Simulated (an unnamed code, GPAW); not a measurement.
# IrSI (model structure): second-harmonic generation and kin

Wanted: χ(2) of IrSI (model structure) below and across the gap. The cell was made here by substitution or stacking, whether or not such a phase is known. The cell is first relaxed with the unnamed code.

Calculated with GPAW 26.7.0; DFT, RPBE, plane-wave PAW (GPAW data sets), scalar-relativistic, independent-particle second-harmonic generation.

### Step 1. Set-up

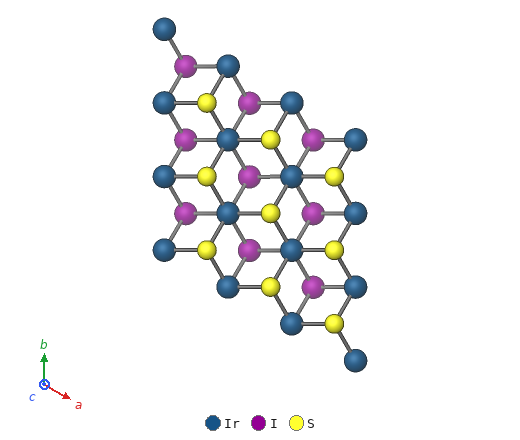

The starting structure, seen from above (iridium blue, iodine purple, sulfur yellow). 3×3×1 cells are drawn. Some periodic images of atoms are drawn too.

The cell holds 3 atoms: 1 Ir, 1 I and 1 S. Its edges and angles: a = 3.680 Å, b = 3.680 Å, c = 29.319 Å, α = 90.0°, β = 90.0°, γ = 120.0°. All Co replaced by Ir in a single layer of CoSI. Vacuum lies along c. The height across the vacuum is the one that the program set for its solve, not the one typed.

### Step 2. Relaxation

Spectra hang on bond lengths, so the cell is first brought to its minimum.

This step: DFT, RPBE, plane-wave PAW, default files, scalar-relativistic, relaxation (unnamed code).

Input file input.yaml:

```yaml
crystal:
  lattice:
    - [3.67985671, 0.0, 0.0]
    - [-1.841804, 3.18576576, 0.0]
    - [0.0, 0.0, 18.66226539]
  atoms:
    - { symbol: Ir, position: [0.0, 0.0, 0.51584823] }
    - { symbol: I, position: [0.33589816, 0.66410184, 0.42607001] }
    - { symbol: S, position: [0.66656581, 0.33343419, 0.57392999] }
  periodic: [true, true, false]
kpoints:
  mp_grid: { grid: [7, 7, 1] }
scf:
  occupations: { method: fermi_dirac, width: 0.05 }
hamiltonian:
  xc: rpbe
output:
  forces: true
  stress: true
relax:
  f_tol: 0.02
  max_steps: 50
  cell: {}
```

Command:

```sh
$ dft run input.yaml --threads 1 --pin off --max-ram 4096MiB --backend cpu --events-out ev --progress --plain --runs-dir out
```

Numbers of over 12 decimals in the logs are rounded to 6 here.

Log:

```text
[...]
F+E_penalty+E_count = -20376.48096463 eV   max|allowed force component| = 8.266e-4 eV/Å   (the final SCF, on the basis selected at the relaxed cell)
  cell:  # Å, volume = 343.2795 Å³
    - [3.676947, 0.001054, 0]
    - [-1.839435, 3.183774, 0]
    - [0, 0, 29.318804]
  atoms:
    - { symbol: Ir, position: [0.00082451, -0.00082451, 0.329076] }
    - { symbol: I, position: [0.334141, 0.665859, 0.268180] }
    - { symbol: S, position: [0.667499, 0.332501, 0.367625] }
[key lines of the parts left out:]
SCF converged after 7 iterations
Free energy (F): -20376.480965 eV
Fermi energy:    -4.481764 eV
P = ½ c Tr σ = 0.0013 N/m
```

Elapsed: 70 s, on 1 thread of Arm Neoverse V2, shared host; peak memory 0.51 GiB.

With the open boundary the program solves in a cell lengthened to 29.3 Å along the normal; volumes below are of that cell.

Relaxation path:

| step | energy less that of the first step (eV) | largest force component (eV/Å) | volume (Å³) |
| --- | --- | --- | --- |
| 1 | 0.0000 | 0.8827 | 343.71 |
| 2 | -0.0069 | 0.9329 | 343.35 |
| 3 | -0.0521 | 0.0390 | 345.27 |
| 4 | -0.0526 | 0.0263 | 344.21 |
| 5 | -0.0527 | 0.0211 | 343.95 |
| 6 | -0.0528 | 0.0007 | 343.28 |
| 7* | -0.0527 | 0.0008 | 343.28 |

Relaxation steps marked * repeat the geometry before them on a plane-wave basis chosen anew for their cell, so energy and pressure can jump there.

The run keeps the 2 symmetry operations that it works with, so distortions that break them were not tested.

| cell as run | before | after | change |
| --- | --- | --- | --- |
| a (Å) | 3.680 | 3.677 | -0.1 % |
| b (Å) | 3.680 | 3.677 | -0.1 % |
| γ (°) | 120.03 | 120.00 | -0.0 % |

The atoms that moved most (Å, along periodic axes as changes of fractional coordinates times the final cell, across vacuum about the mean position):

| atom | dx | dy | dz | length |
| --- | --- | --- | --- | --- |
| I2 | -0.010 | 0.006 | -0.089 | 0.089 |
| S3 | 0.005 | -0.003 | 0.068 | 0.068 |
| Ir1 | 0.005 | -0.003 | 0.021 | 0.022 |

The relaxed structure:

```cif
data_structure
_symmetry_space_group_name_H-M 'P 1'
_symmetry_Int_Tables_number 1
_cell_length_a 3.6769
_cell_length_b 3.6769
_cell_length_c 29.3188
_cell_angle_alpha 90.000
_cell_angle_beta 90.000
_cell_angle_gamma 120.001
_cell_volume 343.28
loop_
_atom_site_label
_atom_site_type_symbol
_atom_site_fract_x
_atom_site_fract_y
_atom_site_fract_z
_atom_site_occupancy
Ir1 Ir 0.00082 0.99918 0.32908 1
I2 I 0.33414 0.66586 0.26818 1
S3 S 0.66750 0.33250 0.36763 1
```

The relaxation ends with a largest force component of 8.3e-4 eV/Å.

### Step 3. Ground state

The self-consistent density comes first; it also tells whether there is a gap, which decides the occupations and the need for a Drude term.

This step: DFT, RPBE, plane-wave PAW (GPAW data sets), scalar-relativistic, ground state (GPAW 26.7.0).

The cell differs from the one that the last finished run ended in (c 29.319 → 18.662 Å).

Input file gs.py:

```python
from ase import Atoms
from ase.dft.bandgap import bandgap
from gpaw import GPAW, PW, FermiDirac

atoms = Atoms(['Ir', 'I', 'S'],
              cell=[[3.67694714, 0.00105400, 0.00000000],
                    [-1.83943525, 3.18377438, 0.00000000],
                    [0.00000000, 0.00000000, 18.66226539]],
              scaled_positions=[[0.00082451, 0.99917549, 0.51755302],
                                [0.33414068, 0.66585932, 0.42188470],
                                [0.66749878, 0.33250122, 0.57811530]],
              pbc=[True, True, False])
atoms.calc = GPAW(mode=PW(500), xc='RPBE', kpts={'size': (7, 7, 1), 'gamma': True},
                  occupations=FermiDirac(0.05), maxiter=150, txt='gs.txt')
print('energy (eV)', atoms.get_potential_energy())
print('Fermi level (eV)', atoms.calc.get_fermi_level())
print('valence electrons', atoms.calc.get_number_of_electrons())
print('gap (eV)', bandgap(atoms.calc, output=None)[0])
print('direct gap (eV)', bandgap(atoms.calc, direct=True, output=None)[0])
atoms.calc.write('gs.gpw')
```

Command:

```sh
$ OMP_NUM_THREADS=1 python gs.py
```

Log:

```text
__  _  _
 | _ |_)|_||  |
 |__||  | ||/\| - 26.7.0

Versions:
  Python: 3.12.14
  ASE:    3.29.0
  Numpy:  2.5.5
  Scipy:  1.18.1
  Libxc:  7.0.0

Input parameters:
  mode=PW(ecut=500.0),
  kpts=MonkhorstPack(size=(7, 7, 1), gamma=True),
  maxiter=150,
  occupations=Occupations(name='fermi-dirac', width=0.05, fixmagmom=False),
  xc=XC(name='RPBE')

Diagonalizing LCAO Hamiltonian
Converting LCAO to pw mode

[...]
|         18 |         3.763 |     0.000 |
|         19 |         4.180 |     0.000 |

Gap: 0.769 eV
Transition (v -> c):
  (s=0, k=6, n=13, [0.14, -0.14, 0.00]) -> (s=0, k=16, n=14, [0.29, 0.29, 0.00])
Direct/indirect transitions are different
Direct gap: 1.326 eV
Transition at: (s=0, k=16, n=13, [0.29, 0.29, 0.00])
vacuum-level: 3.842  # V

--- standard output ---
energy (eV) -13.926025
Fermi level (eV) -0.631763
valence electrons 28.0
gap (eV) 0.768638
direct gap (eV) 1.326005
[key lines of the parts left out:]
Converged in 14 steps
Free energy:     -13.926080
dipole moment: (-21.330917, 12.307037, -0.140569)  # |e|*Ang
```

Read-outs, printed or worked out from the files:

| Item | Value |
| --- | --- |
| energy | -13.93 eV |
| Fermi energy | -0.6318 eV |
| gap on the k-mesh | 0.7686 eV |
| direct gap on the mesh | 1.326 eV |
| electrons | 28 |

There is a gap, 0.77 eV on this mesh (points off the mesh can give less).

### Step 4. Momentum matrix elements

Second-order sums need momentum matrix elements between all pairs of bands on a mesh that isn't folded by the point group.

This step: DFT, RPBE, plane-wave PAW (GPAW data sets), scalar-relativistic, bands at fixed density, momentum matrix elements (GPAW 26.7.0).

Input file nlo.py:

```python
from ase.dft.bandgap import bandgap
from gpaw import GPAW, FermiDirac
from gpaw.nlopt.matrixel import make_nlodata

calc = GPAW('gs.gpw').fixed_density(kpts={'size': (18, 18, 1), 'gamma': True}, nbands=33, convergence={'bands': 27},
                                    occupations=FermiDirac(0.001), symmetry={'point_group': False, 'time_reversal': True}, txt='nlo.txt')
print('gap (eV)', bandgap(calc, output=None)[0])
print('direct gap (eV)', bandgap(calc, direct=True, output=None)[0])
calc.write('nlo.gpw', mode='all')
make_nlodata('nlo.gpw', ni=2, nf=27).write('mml.npz')
```

Command:

```sh
$ OMP_NUM_THREADS=1 python nlo.py
```

Log:

```text
Diagonalizing LCAO Hamiltonian
Converting LCAO to pw mode
convergence criteria:
- Maximum integral of absolute [eigenst]ate change: 4e-08 eV^2 / valence electron
maximum number of iterations: 150

SCF iterations
|iter     |      energy | eigst |  dens |
|iter:   1||             | +2.40 |       |
|iter:   2||             | +1.13 |       |
|iter:   3||             | +0.10 |       |
[...]
|iter:   9||             | -6.33 |       |
|iter:  10||             | -7.09 |       |
|iter:  11||             | -7.67c|       |
SCF steps: 11
  __  _  _
 | _ |_)|_||  |
[...]
--------------------------------------------------------------------
Compute the momentum matrix elements:         8.936     0.004   0.1% |
 Contribution from PAW corrections:           1.171     1.171  13.1% |----|
 Contribution from pseudo wave functions:     7.761     7.761  86.8% |----------------------------------|
Get energies and fermi levels:                0.000     0.000   0.0% |
Other:                                        0.000     0.000   0.0% |
--------------------------------------------------------------------
Total:                                                  8.936 100.0%
```

Numbers from this step:

| Item | Value |
| --- | --- |
| direct gap on the mesh | 1.261 eV |

### Step 5. Second-harmonic generation

χ(2) couples two photons to one and vanishes in a crystal with a centre of inversion.

This step: DFT, RPBE, plane-wave PAW (GPAW data sets), scalar-relativistic, independent-particle second-harmonic generation (GPAW 26.7.0).

Input file shg.py:

```python
import numpy as np
from gpaw.mpi import world
from gpaw.nlopt.basic import NLOData
from gpaw.nlopt.shg import get_shg

nlodata = NLOData.load('mml.npz', comm=world)
w = np.linspace(0.05, 6, 121)
for pol in ['xxx', 'xxy', 'xxz', 'xyy']:
    x = get_shg(nlodata, freqs=w, eta=0.1, pol=pol, eshift=0, gauge='lg', out_name=f'shg_{pol}.npy')
    np.savetxt(f'shg_{pol}.txt', np.c_[w, x[1].real * 1e12, x[1].imag * 1e12], fmt='%.5g', header='eV, Re and Im chi(2) in pm/V')
```

Command:

```sh
$ OMP_NUM_THREADS=1 python shg.py
```

Log:

```text

--- standard output ---
Calculating SHG spectrum (in 1 cores).
Calculation in the lg gauge for element xxx.
[...]
```

Read-outs, printed or worked out from the files:

```
largest chi(2) component at low energy : 301.6 nm pm/V
largest chi(2) at a resonance          : 1799 nm pm/V
```

Sum at mesh points, not converged in k. Table of |χ(2)(−2ω;ω,ω)| by pump photon energy; values in nm pm/V:

| pump photon energy (eV) | xxx | xxy | xxz | xyy |
| --- | --- | --- | --- | --- |
| 0.5 | 0.531 | 648 | 225 | 0.545 |
| 1.0 | 1.09 | 1193 | 489 | 1.03 |
| 1.5 | 0.692 | 708 | 432 | 0.660 |
| 2.0 | 0.305 | 491 | 292 | 0.749 |
| 2.5 | 0.218 | 321 | 179 | 0.338 |
| 3.0 | 0.140 | 271 | 123 | 0.328 |
| 3.5 | 0.120 | 125 | 25.7 | 0.114 |
| 4.0 | 0.0615 | 57.4 | 58.7 | 0.0312 |
| 4.5 | 0.0693 | 77.6 | 64.5 | 0.0597 |
| 5.0 | 0.0485 | 26.2 | 42.3 | 0.00410 |
| 5.5 | 0.0112 | 13.9 | 23.0 | 0.00878 |
| 6.0 | 0.0119 | 16.3 | 10.4 | 0.0140 |

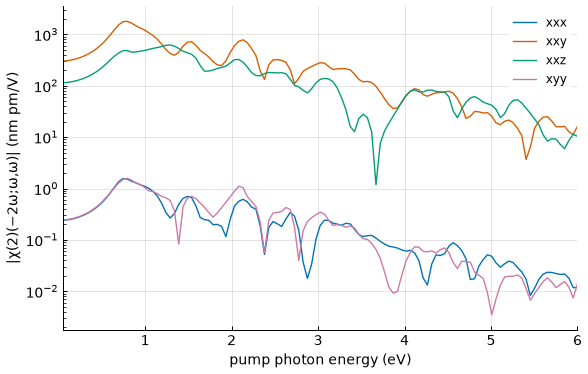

|χ(2)(−2ω;ω,ω)|, plotted against pump photon energy.

### Step 6. What came out

```yaml
largest_chi_2_component_at_low_energy_second_harmonic_generation_xxy: 302 nm pm/V
```

The largest component at low energy is 302 nm pm/V; the highest resonance of the components run reaches 1799 nm pm/V on the program's fine grid, a height that hangs on mesh and broadening. Heights and fine structure depend on the k-mesh and the broadening typed. These are independent-particle sums without local fields or excitons, and a gap that is too small makes χ(2) too large. The scripts print values over the cell's volume; the tables give them times the cell height, 1.87 nm. Spin-orbit coupling is left out although heavy atoms are present. Besides steps told in other documents, this task had 2 runs with a known fault of program or setting; those not told in a step above aren't shown.

[Machine, clock and banner lines and Python warnings are left out of the logs.]

[Logs are printed without paths, hosts, clocks, repeated set-up lines and the standing remarks that a program may print on its own settings, such as how far it seeks lower states.]

[Hosts, paths, dates, database ids (printed as entryN), source tags and the programs' standing remarks are cut or masked in the printed files.]
